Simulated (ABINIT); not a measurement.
# GaN (P6_3mc): G0W0 in ABINIT against the wavefunction cutoff in GW, part 2 of 2

Aim: move the wavefunction cutoff in GW of a G0W0 run on GaN (P6_3mc) over a wide range.

ABINIT 10.8.3; PBE and many-body steps on it, plane waves. Known limits of the many-body steps: not at the basis limit; exchange with frozen shells missing; no spin-orbit coupling; coarse k mesh.

So far. Step 2 (Screening, 3×3×2 mesh, 52 bands, screening to 130.6 eV): Local fields lower ε∞ by 6 %. On a Γ-centred mesh this coarse the value itself is usually too large, while a short band sum pulls it down. Step 5 (18 Ha): The gap on the mesh goes from 2.01 eV to 2.11 eV, a correction of +0.10 eV.

The database entry behind the starting cell differs from later determinations by our own check (about 0.3 % short, ideal inner coordinate), so it need not match the best structure at ambient conditions.

**7. 27 Ha**

This step: G0W0 on PBE, plane waves, norm-conserving pseudopotentials.

The input, run.abi:

```
acell 3*1.0 Angstrom
rprim 
  3.179999999980 0.000000000005 0.000000000000
  -1.589999999994 2.753960784015 0.000000000000
  0.000000000000 0.000000000000 5.166000000000
ntypat 2
znucl 31 7
natom 4
typat 1 1 2 2
xred 
  0.333333333333 0.666666666667 0.000000000000
  0.666666666667 0.333333333333 0.500000000000
  0.333333333333 0.666666666667 0.375000000000
  0.666666666667 0.333333333333 0.875000000000
pp_dirpath "pseudos"
pseudos "Ga.upf, N.upf"
ecut 36
ngkpt 3 3 2
nshiftk 1
shiftk 0 0 0
kptopt 1
chksymbreak 0
istwfk *1
occopt 1
irdwfk 1
optdriver 4
nband 52
gwcalctyp 0
ecutsigx 27
symsigma 1
nkptgw 1
kptgw 
  0.0000000000 0.0000000000 0.0000000000
bdgw 
  17 20
ecuteps 4.8
irdscr 1
ppmodel 1
ecutwfn 27
indata_prefix "in"
outdata_prefix "out"
tmpdata_prefix "tmp"
```

Launch:

```sh
$ OMP_NUM_THREADS=1 mpirun -n 8 abinit run.abi > log
```

The log of the run:

```text
.Version 10.8.3 of ABINIT. v10.8.2 released Aug 2026.

 Symmetries : space group P6_3 m c (#186); Bravais hP (primitive hexag.)
[... echo of the input left out ...]
== DATASET  1 ==================================================================
-   mpi_nproc: 8, omp_nthreads: 1 (-1 if OMP is not activated)

--- !DatasetInfo
iteration_state: {dtset: 1, }
dimensions: {natom: 4, nkpt: 6, mband: 52, nsppol: 1, nspinor: 1, nspden: 1, mpw: 2058, }
cutoff_energies: {ecut:  27.0, pawecutdg:  -1.0, }
[...]
18   5.475 -18.450 -21.383   3.846   0.797  -0.255 -17.722   0.727   6.203
       19   7.481 -13.934  -9.459  -3.426   0.818  -0.222 -13.076   0.859   8.340
       20   9.813 -13.385  -8.290  -3.906   0.828  -0.208 -12.401   0.985  10.798

== END DATASET(S) ==============================================================
================================================================================

 -outvars: echo values of variables after computation  --------
           etotal      0.0000000000E+00
            nband          52
             nkpt           6
          spgroup         186
 [... the other variables as echoed above ...]

 Calculation completed.
```

Elapsed: 2.8 s, on 8 MPI ranks of Intel Xeon Platinum 8488C (Sapphire Rapids), shared host; peak memory 0.1 GiB.

Numbers from this step:

```
G0W0 gap on the points computed              : 2.137 eV
starting gap on the mesh                     : 2.006 eV
k of the valence top                         : 0, 0, 0
k of the conduction bottom                   : 0, 0, 0
least direct G0W0 gap on the computed points : 2.137 eV
```

Against the run before, the gap moves by +0.032 eV.

**8. Screening, 3×3×2 mesh, 52 bands, screening to 130.6 eV**

This step: RPA screening on PBE, plane waves, norm-conserving pseudopotentials.

run.abi, as its differences from that of step 7:

```diff
@@ -25,16 +25,8 @@
 irdwfk 1
-optdriver 4
+optdriver 3
 nband 52
-gwcalctyp 0
-ecutsigx 27
-symsigma 1
-nkptgw 1
-kptgw 
-  0.0000000000 0.0000000000 0.0000000000
-bdgw 
-  17 20
 ecuteps 4.8
-irdscr 1
-ppmodel 1
-ecutwfn 27
+inclvkb 2
+awtr 1
+symchi 1
 indata_prefix "in"
```

The log of the run:

```text
.Version 10.8.3 of ABINIT. v10.8.2 released Aug 2026.

 Symmetries : space group P6_3 m c (#186); Bravais hP (primitive hexag.)
[... echo of the input left out ...]
== DATASET  1 ==================================================================
-   mpi_nproc: 8, omp_nthreads: 1 (-1 if OMP is not activated)

--- !DatasetInfo
iteration_state: {dtset: 1, }
dimensions: {natom: 4, nkpt: 6, mband: 52, nsppol: 1, nspinor: 1, nspden: 1, mpw: 3162, }
cutoff_energies: {ecut:  36.0, pawecutdg:  -1.0, }
[...]
--------------------------------------------------------------------------------
[... chi0 elements left out ...]
 For q-point:  0.000010 0.000020 0.000030
  dielectric constant =   9.2835
  dielectric constant without local fields =   9.9310

  Average fulfillment of the sum rule on Im[epsilon] for q-point    1 :     33.22  [%]
[... wings left out ...]
  q-point number  2        q = ( 0.333333, 0.000000, 0.000000) [r.l.u.]
--------------------------------------------------------------------------------
[... chi0 elements left out ...]
  Average fulfillment of the sum rule on Im[epsilon] for q-point    2 :     39.66  [%]

 [... 4 further q-points ...]
```

It took 5.1 s on 8 MPI ranks; peak memory 0.86 GiB; 37 s of CPU time.

Numbers from this step:

```yaml
eps_infinity_with_local_fields_on_this_mesh_along_the_program_s_q_direction: 9.284
the_same_without_local_fields: 9.931
plasma_frequency: 33.12 eV
plane_waves_in_the_screening_matrix: 147
```

**9. 36 Ha**

This step: G0W0 on PBE, plane waves, norm-conserving pseudopotentials.

run.abi, as its differences from that of step 8:

```diff
@@ -25,8 +25,15 @@
 irdwfk 1
-optdriver 3
+optdriver 4
 nband 52
+gwcalctyp 0
+ecutsigx 36
+symsigma 1
+nkptgw 1
+kptgw 
+  0.0000000000 0.0000000000 0.0000000000
+bdgw 
+  17 20
 ecuteps 4.8
-inclvkb 2
-awtr 1
-symchi 1
+irdscr 1
+ppmodel 1
 indata_prefix "in"
```

The log of the run:

```text
.Version 10.8.3 of ABINIT. v10.8.2 released Aug 2026.

 Symmetries : space group P6_3 m c (#186); Bravais hP (primitive hexag.)
[... echo of the input left out ...]
== DATASET  1 ==================================================================
-   mpi_nproc: 8, omp_nthreads: 1 (-1 if OMP is not activated)

--- !DatasetInfo
iteration_state: {dtset: 1, }
dimensions: {natom: 4, nkpt: 6, mband: 52, nsppol: 1, nspinor: 1, nspden: 1, mpw: 3162, }
cutoff_energies: {ecut:  36.0, pawecutdg:  -1.0, }
[...]
18   5.475 -18.443 -21.421   3.847   0.797  -0.255 -17.751   0.692   6.167
       19   7.481 -13.937  -9.460  -3.426   0.818  -0.222 -13.077   0.860   8.341
       20   9.813 -13.383  -8.295  -3.905   0.828  -0.208 -12.404   0.979  10.792

== END DATASET(S) ==============================================================
================================================================================

 -outvars: echo values of variables after computation  --------
           etotal      0.0000000000E+00
            nband          52
             nkpt           6
          spgroup         186
 [... the other variables as echoed above ...]

 Calculation completed.
```

The job ended after 3.3 s (8 MPI ranks; peak memory 0.75 GiB).

This step gave:

| Item | Value |
| --- | --- |
| G0W0 gap on the points computed | 2.174 eV |
| starting gap on the mesh | 2.006 eV |
| k of the valence top | 0, 0, 0 |
| k of the conduction bottom | 0, 0, 0 |
| least direct G0W0 gap on the computed points | 2.174 eV |

Against the run before, the gap moves by +0.037 eV.

**10. Side by side**

Times are wall times on 8 MPI ranks of Intel Xeon Platinum 8488C (Sapphire Rapids), shared host, good to a factor of about two. A run's time includes the screening step that it read.

```tsv
run	mesh	bands	screening cutoff (eV)	DFT gap (eV)	gap on the mesh (eV)	direct (eV)	ε∞ used	time
10.8 Ha	3×3×2	52	130.6	2.006	2.176	2.176	10.05	6.5 s
18 Ha	3×3×2	52	130.6	2.006	2.105	2.105	9.55	8.4 s
27 Ha	3×3×2	52	130.6	2.006	2.137	2.137	9.31	7.8 s
36 Ha	3×3×2	52	130.6	2.006	2.174	2.174	9.28	8.4 s
```

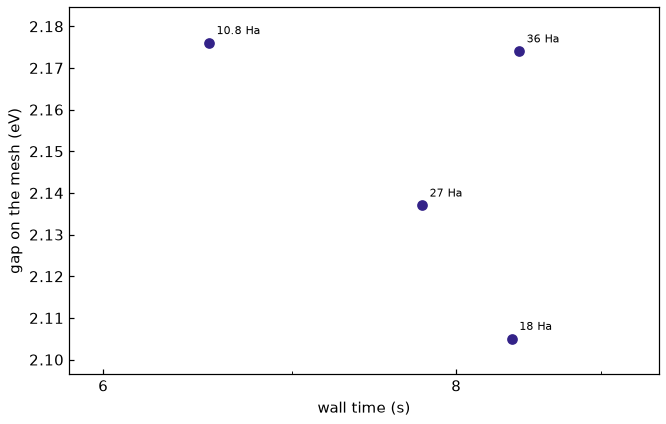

Result against wall time.

**11. Summary of results**

* 10.8 Ha: 2.176 eV
* 18 Ha: 2.105 eV
* 27 Ha: 2.137 eV
* 36 Ha: 2.174 eV
* known limits: not at the basis limit; exchange with frozen shells missing; no spin-orbit coupling; coarse k mesh

In words: The setting moved: wavefunction cutoff in GW. From 10.8 Ha to 36 Ha the gap moves by −0.002 eV, not steadily: it passes through 2.11 eV. The last step still moves it by +0.037 eV. Bands and screening cutoff are coupled, so a series along one setting does not show full convergence. The exchange cutoff follows the wavefunction cutoff here. Bands and cutoff are finite, so the gap is not at the basis limit. The miss can reach some tenths of an eV and take either sign; the mesh is an error of its own. In the G0W0 runs levels were corrected at 1 k point alone, so a gap called «on the mesh» is the least over those, and an edge elsewhere would be missed. The 3×3×2 mesh is coarse for this cell, which bears on the long-range parts of exchange and screening. The norm-conserving file of at least one element keeps a d shell over frozen s and p shells of the same row. Exchange with those shells is missing from the self-energy, an error of 0.3 to 0.9 eV in cases checked, whose sign depends on which edge lies on those atoms. The many-body steps are scalar-relativistic: spin-orbit coupling is not in them.

[Paths, hosts, dates, memory and timing lines, banners, echoed tables and standing remarks are left out of the program output.]

[Logs are printed without paths, hosts, clocks, repeated set-up lines and the standing remarks that a program may print on its own settings, such as how far it seeks lower states.]

[Runs of the session that timed out or met a known fault of the program may be left out.]

[Hosts, paths, dates, database ids (printed as entryN), source tags and the programs' standing remarks are cut or masked in the printed files.]

[G0W0 gaps are taken among the corrected bands and points alone; a level outside them can change the order at an edge.]

[Where the unnamed code stands beside ABINIT at settings called matched, ABINIT's density can come from a denser mesh and the files from another edition; pairs whose starting gaps differed by over 0.03 eV were left out, so agreement reads better than it is.]
